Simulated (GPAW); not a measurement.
## A GW run on YOF (P4/nmm) in GPAW, with inputs changed

A base run on YOF (P4/nmm), then changed inputs.

Method: LDA and many-body steps on it, plane waves, in GPAW 26.7.0.

### Step 1. The structure

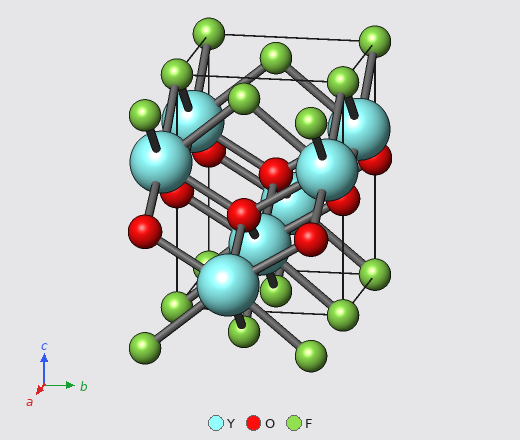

Start, viewed slightly off an axis; yttrium teal, oxygen red, fluorine green. 2×1×1 cells are drawn. Some periodic images of atoms are drawn too.

As a file:

```cif
data_structure
_symmetry_space_group_name_H-M 'P4/nmm:1'
_symmetry_Int_Tables_number 129
_cell_length_a 3.8323
_cell_length_b 3.8323
_cell_length_c 5.4467
_cell_angle_alpha 90.000
_cell_angle_beta 90.000
_cell_angle_gamma 90.000
_cell_volume 79.99
loop_
_atom_site_label
_atom_site_type_symbol
_atom_site_symmetry_multiplicity
_atom_site_Wyckoff_symbol
_atom_site_fract_x
_atom_site_fract_y
_atom_site_fract_z
_atom_site_occupancy
Y1 Y 2 c 0.50000 0.00000 0.71148 1
O1 O 2 b 0.00000 0.00000 0.50000 1
F1 F 2 a 0.50000 0.50000 0.00000 1
```

The cell and positions are those that the Materials Project relaxed with its own functionals (PBE, PBE+U or r2SCAN), kept fixed.

### Step 2. Base

This step: GPAW 26.7.0; G0W0 on LDA, plane waves, PAW.

G0W0 replaces the xc potential by the self-energy, built once from these orbitals. Only a window of levels is corrected, while the sums run over the empty bands that the input names.

The input, run.py:

```python
import json
import numpy as np
from gpaw.mpi import world
from gpaw.response.g0w0 import G0W0

gw = G0W0('full.gpw',
    filename='gw',
    kpts=[0, 5],
    bands=(22, 26),
    ecut=39,
    nbands=44,
    integrate_gamma='WS',
    ppa=True)
gw.calculate()
res = {mode: {k: v for k, v in r.items() if k != 'sigma_eskwn'}
       for mode, r in gw.all_results.items()}

if world.rank == 0:
    with open('result.json', 'w') as f:
        json.dump(res, f, default=lambda x: x.tolist())
```

Started as:

```console
$ mpirun -n 4 gpaw python run.py
```

Numbers of over 12 decimals in the logs are rounded to 6 here.

What it wrote:

```text
Using integrator: PointIntegrator
FrequencyGridDescriptor(from 0.000+0.000j to 0.000+27.211j eV, 2 points)
Nonperiodic BCs:  [False False False]
Using integrator: PointIntegrator
FrequencyGridDescriptor(from 0.000+0.000j to 0.000+27.211j eV, 2 points)
Nonperiodic BCs:  [False False False]
  ___  _ _ _
 |   || | | |
 | | || | | |
 |__ ||_____|
 |___|

BZ k-points: Symmetries present (total): 8

  [... matrices ...]
32 k-points: 4 x 4 x 2 Monkhorst-Pack grid + [1/8,1/8,1/4]
12 k-points in the irreducible part of the Brillouin zone
       k-points in crystal coordinates                weights
   0:     0.00000000    0.00000000    0.00000000          1/32
   1:     0.00000000    0.00000000    0.50000000          1/32
   2:     0.25000000    0.00000000    0.00000000          4/32
   3:     0.25000000    0.00000000    0.50000000          4/32
   4:     0.25000000    0.25000000    0.00000000          4/32
   5:     0.25000000    0.25000000    0.50000000          4/32
   6:     0.50000000    0.00000000    0.00000000          2/32
   7:     0.50000000    0.00000000    0.50000000          2/32
   8:     0.50000000    0.25000000    0.00000000          4/32
   9:     0.50000000    0.25000000    0.50000000          4/32
          ...
  11:     0.50000000    0.50000000    0.50000000          1/32

Distributing spins, k-points and bands (1 x 2 x 4) over 4 processes
Number of blocks: 1

Quasi particle states:
k-points (IBZ indices): [0, 5]
Band range: (22, 26)
  [... matrices ...]
Computational parameters:
Plane wave cut-off: 39 eV
Number of bands: 44
Coulomb cutoff: None
Broadening: 0.1 eV

fxc modes: GW
Kernel: RPA
Using Godby-Needs plasmon-pole approximation:
  Fitting energy: i*E0, E0 = 1.000 Hartree
Summing all q:

Calculating screened Coulomb potential
No Coulomb truncation
FrequencyGridDescriptor(from 0.000+0.000j to 0.000+27.211j eV, 2 points)
Removing empty qpoint cache files...

Calculating chi0 body with:
    Ground state adapter containing:
    Number of spins: 1
    Number of kpoints: 32
    Number of irreducible kpoints: 12
    Number of completely occupied states: 24
    Number of partially occupied states: 24
    Occupied states memory: 6.75 M / cpu

    Linear response parametrization:
    q_c: [0.0, 0.0, 0.0]
    Number of frequency points: 2
    Planewave cutoff: 39.0
    Number of bands: 44
    Number of planewaves: 37
    Broadening (eta): 1e-06
    comm.size: 4
    kncomm.size: 4
    blockcomm.size: 1

    Memory estimate of potentially large arrays:
        chi0_wGG: 0.041779 M / cpu
Integrating chi0 body.

Symmetries of q_c:
    Direct symmetries (Uq -> q): 8
    Indirect symmetries (TUq -> q): 8
In total 16 allowed symmetries.

  [... matrices ...]
12 groups of equivalent kpoints. 62.5% reduction.

Integral kind: response function
Integrating chi0 head and wings.

Symmetries of q_c:
    Direct symmetries (Uq -> q): 8
    Indirect symmetries (TUq -> q): 8
In total 16 allowed symmetries.

  [... matrices ...]
12 groups of equivalent kpoints. 62.5% reduction.

Integral kind: response function wings

Calculating chi0 body with:
    Ground state adapter containing:
    Number of spins: 1
    Number of kpoints: 32
    Number of irreducible kpoints: 12
    Number of completely occupied states: 24
    Number of partially occupied states: 24
    Occupied states memory: 6.75 M / cpu

    Linear response parametrization:
[... the further q-points ...]

Results:
f:      Occupation numbers
eps:     KS-eigenvalues [eV]
vxc:     KS vxc [eV]
exx:     Exact exchange [eV]
sigma:   Self-energies [eV]
dsigma:  Self-energy derivatives
Z:       Renormalization factors
qp:      QP-energies [eV]

k-point 0 (0): (0.000, 0.000, 0.000)                GW
band       f     eps     vxc     exx   sigma  dsigma       Z      qp
                                                                   GW
  22   1.000   4.620 -20.554 -25.465   4.590  -0.268   0.788   4.367
  23   1.000   4.620 -20.554 -25.465   4.590  -0.268   0.788   4.367
  24   0.000   9.675 -11.943  -6.816  -2.893  -0.150   0.870  11.618
  25   0.000  10.406 -14.946  -9.221  -2.645  -0.175   0.851  13.027

k-point 1 (5): (0.250, 0.250, 0.500)                GW
band       f     eps     vxc     exx   sigma  dsigma       Z      qp
                                                                   GW
  22   1.000   3.433 -20.317 -25.702   4.809  -0.276   0.783   2.981
  23   1.000   4.876 -21.121 -26.070   4.644  -0.267   0.789   4.635
  24   0.000  10.257 -14.142  -8.301  -2.773  -0.163   0.860  12.896
  25   0.000  10.914 -15.553  -9.274  -2.862  -0.173   0.853  13.828
```

It took 20 s on 4 MPI ranks of Arm Neoverse V1, shared host; peak memory 1.6 GiB.

This step gave:

```
G0W0 gap on the points computed              : 6.984 eV
least direct G0W0 gap on the computed points : 7.251 eV
Z at the valence top                         : 0.7893
Z at the conduction bottom                   : 0.8698
starting gap on the mesh                     : 4.799 eV
k of the valence top                         : 0.25, 0.25, 0.5
k of the conduction bottom                   : 0, 0, 0
```

The gap on the mesh goes from 4.80 eV to 6.98 eV, a correction of +2.18 eV.

### Step 3. Treatment of q = 0

Edit run.py of step 2 so:

```diff
@@ -9,5 +9,5 @@
     bands=(22, 26),
-    ecut=39,
-    nbands=44,
-    integrate_gamma='WS',
+    ecut=52,
+    nbands=68,
+    integrate_gamma='1BZ',
     ppa=True)
```

Started as:

```console
$ mpirun -n 4 gpaw python run.py
```

What it wrote:

```text
Using integrator: PointIntegrator
FrequencyGridDescriptor(from 0.000+0.000j to 0.000+27.211j eV, 2 points)
Nonperiodic BCs:  [False False False]
Using integrator: PointIntegrator
FrequencyGridDescriptor(from 0.000+0.000j to 0.000+27.211j eV, 2 points)
Nonperiodic BCs:  [False False False]
  ___  _ _ _
 |   || | | |
 | | || | | |
 |__ ||_____|
 |___|

BZ k-points: Symmetries present (total): 8

  [... matrices ...]
32 k-points: 4 x 4 x 2 Monkhorst-Pack grid + [1/8,1/8,1/4]
12 k-points in the irreducible part of the Brillouin zone
       k-points in crystal coordinates                weights
   0:     0.00000000    0.00000000    0.00000000          1/32
   1:     0.00000000    0.00000000    0.50000000          1/32
   2:     0.25000000    0.00000000    0.00000000          4/32
[...]
9:     0.50000000    0.25000000    0.50000000          4/32
          ...
  11:     0.50000000    0.50000000    0.50000000          1/32

Distributing spins, k-points and bands (1 x 2 x 4) over 4 processes
Number of blocks: 1

Quasi particle states:
k-points (IBZ indices): [0, 5]
Band range: (22, 26)
  [... matrices ...]
Computational parameters:
Plane wave cut-off: 52 eV
Number of bands: 68
Coulomb cutoff: None
Broadening: 0.1 eV

fxc modes: GW
Kernel: RPA
Using Godby-Needs plasmon-pole approximation:
  Fitting energy: i*E0, E0 = 1.000 Hartree
Summing all q:

Calculating screened Coulomb potential
No Coulomb truncation
FrequencyGridDescriptor(from 0.000+0.000j to 0.000+27.211j eV, 2 points)
Removing empty qpoint cache files...

Calculating chi0 body with:
    Ground state adapter containing:
    Number of spins: 1
    Number of kpoints: 32
    Number of irreducible kpoints: 12
    Number of completely occupied states: 24
    Number of partially occupied states: 24
[...]
Number of frequency points: 2
    Planewave cutoff: 52.0
    Number of bands: 68
    Number of planewaves: 67
    Broadening (eta): 1e-06
    comm.size: 4
    kncomm.size: 4
    blockcomm.size: 1

    Memory estimate of potentially large arrays:
        chi0_wGG: 0.136993 M / cpu
Integrating chi0 body.

Symmetries of q_c:
    Direct symmetries (Uq -> q): 8
    Indirect symmetries (TUq -> q): 8
In total 16 allowed symmetries.

  [... matrices ...]
12 groups of equivalent kpoints. 62.5% reduction.

Integral kind: response function
Integrating chi0 head and wings.

Symmetries of q_c:
    Direct symmetries (Uq -> q): 8
    Indirect symmetries (TUq -> q): 8
In total 16 allowed symmetries.

  [... matrices ...]
12 groups of equivalent kpoints. 62.5% reduction.

Integral kind: response function wings

Calculating chi0 body with:
    Ground state adapter containing:
    Number of spins: 1
    Number of kpoints: 32
    Number of irreducible kpoints: 12
    Number of completely occupied states: 24
    Number of partially occupied states: 24
    Occupied states memory: 6.75 M / cpu

    Linear response parametrization:
[... the further q-points ...]

Results:
f:      Occupation numbers
eps:     KS-eigenvalues [eV]
vxc:     KS vxc [eV]
exx:     Exact exchange [eV]
sigma:   Self-energies [eV]
dsigma:  Self-energy derivatives
Z:       Renormalization factors
qp:      QP-energies [eV]

k-point 0 (0): (0.000, 0.000, 0.000)                GW
band       f     eps     vxc     exx   sigma  dsigma       Z      qp
                                                                   GW
  22   1.000   4.620 -20.554 -25.465   4.689  -0.251   0.800   4.443
  23   1.000   4.620 -20.554 -25.465   4.687  -0.250   0.800   4.442
  24   0.000   9.675 -11.943  -6.816  -3.435  -0.155   0.866  11.139
[...]
k-point 1 (5): (0.250, 0.250, 0.500)                GW
band       f     eps     vxc     exx   sigma  dsigma       Z      qp
                                                                   GW
[...]
24   0.000  10.257 -14.142  -8.301  -3.316  -0.170   0.855  12.416
  25   0.000  10.914 -15.553  -9.274  -3.422  -0.181   0.847  13.334
```

It took 4.9 min on 4 MPI ranks; peak memory 1.4 GiB.

This step gave:

```
G0W0 gap on the points computed              : 6.415 eV
least direct G0W0 gap on the computed points : 6.696 eV
Z at the valence top                         : 0.7994
Z at the conduction bottom                   : 0.8657
starting gap on the mesh                     : 4.799 eV
k of the valence top                         : 0.25, 0.25, 0.5
k of the conduction bottom                   : 0, 0, 0
```

Against G0W0 in GPAW (4×4×2 mesh, 44 bands, screening to 39 eV, Godby-Needs plasmon pole), the gap moves by −0.568 eV.

### Step 4. Unknown kernel

This step: G0W0 with a vertex from the B3LYP kernel on LDA, plane waves, PAW.

Edit run.py of step 3 so:

```diff
@@ -11,4 +11,5 @@
     nbands=68,
-    integrate_gamma='1BZ',
-    ppa=True)
+    integrate_gamma='WS',
+    ppa=True,
+    xc='B3LYP')
 gw.calculate()
```

Started as:

```console
$ mpirun -n 4 gpaw python run.py
```

What it wrote:

```text
Using integrator: PointIntegrator
FrequencyGridDescriptor(from 0.000+0.000j to 0.000+27.211j eV, 2 points)
Nonperiodic BCs:  [False False False]
Using integrator: PointIntegrator
FrequencyGridDescriptor(from 0.000+0.000j to 0.000+27.211j eV, 2 points)
Nonperiodic BCs:  [False False False]

--- the script ended with ---
AttributeError: 'XCFlags' object has no attribute 'xc'
```

It took 12 s on 4 MPI ranks; peak memory 0.59 GiB.

The run stopped with an error after 12 s.

The program's words: AttributeError: 'XCFlags' object has no attribute 'xc'

The fault put into this input: unknown kernel.

### Step 5. Side by side

Times are wall times on 4 MPI ranks of Arm Neoverse V1, shared host, good to a factor of about two.

```csv
run,mesh,bands,screening cutoff (eV),DFT gap (eV),gap on the mesh (eV),direct (eV),time
base,4×4×2,44,39,4.799,6.984,7.251,20 s
treatment of q = 0,4×4×2,68,52,4.799,6.415,6.696,4.9 min
```

### Step 6. What came out

| Item | Value |
| --- | --- |
| base | 6.984 eV |
| treatment of q = 0 | 6.415 eV |
| known limits | not at the basis limit; no spin-orbit coupling; coarse k mesh |

In words: Treatment of q = 0: −0.568 eV against base (keys changed: ecut_chi, nbands and integrate_gamma; the shift is their joint effect). Bands and cutoff are finite, so the gap is not at the basis limit. The miss can reach some tenths of an eV and take either sign; the mesh is an error of its own. These stock PAW sets were not made for GW. In the G0W0 runs levels were corrected at 2 k points alone, so a gap called «on the mesh» is the least over those, and an edge elsewhere would be missed. The 4×4×2 mesh is coarse for this cell, which bears on the long-range parts of exchange and screening. The many-body steps are scalar-relativistic: spin-orbit coupling is not in them.

[Paths, hosts, dates, memory and timing lines, banners, echoed tables and standing remarks are left out of the program output.]

[Logs are printed without paths, hosts, clocks, repeated set-up lines and the standing remarks that a program may print on its own settings, such as how far it seeks lower states.]

[Runs of the session that timed out or met a known fault of the program may be left out.]

[Hosts, paths, dates, database ids (printed as entryN), source tags and the programs' standing remarks are cut or masked in the printed files.]
